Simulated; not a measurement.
# SnSe: band gap by functional

SnSe (space group Pnma, No. 62), a = 11.420 Å, b = 4.190 Å and c = 4.460 Å. Every run used the same cell, in the unnamed code. The cell is the measured one.

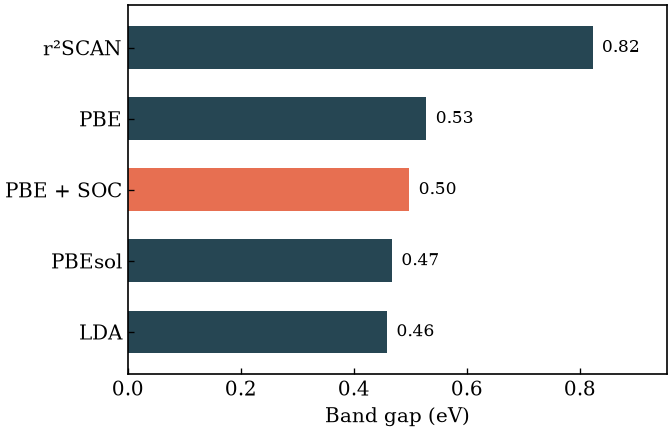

LDA gives the smallest gap, 0.46 eV, and r²SCAN the largest, 0.82 eV. Spin–orbit coupling (SOC) lowers the gap of PBE by 0.03 eV.

Values given without a source come from calculations.

Wall times in the study that this comes from, which may hold more runs than are used here (PBEsol, SnSe, 8 atoms), all on 4 threads of Arm Neoverse V2, shared host:

| program | run | k-mesh | cutoff | dense mesh | runs | wall time |
| --- | --- | --- | --- | --- | --- | --- |
| unnamed code | SCF | 2×4×4 | 420 eV | – | 1 | 3.6 s |
| unnamed code | relaxation of atoms | 4×6×6 | 420 eV | – | 1 | 64 s |
| unnamed code | SCF, dense-mesh levels and bands, from a saved state | 4×6×6 | 420 eV | 6×12×12 | 1 | 46 s |
| unnamed code | SCF and states at listed k-points, from a saved state | 4×6×6 | 420 eV | – | 3 | 24 to 50 s each |
| BoltzTraP2 | BoltzTraP2 interpolation and integration | – | – | 6×12×12 | 1 | 5.5 s |
| unnamed code | relaxation of atoms and states at listed k-points | 4×8×6 | 420 eV | – | 8 | 42 to 69 s each |
| unnamed code | relaxation of atoms | 4×8×6 | 420 eV | – | 1 | 62 s |
| unnamed code | DFPT phonons | 4×6×6 | 420 eV | – | 1 | 13 min |

Each time is that of one step. Some steps read the files of earlier runs, which need not all be listed here.
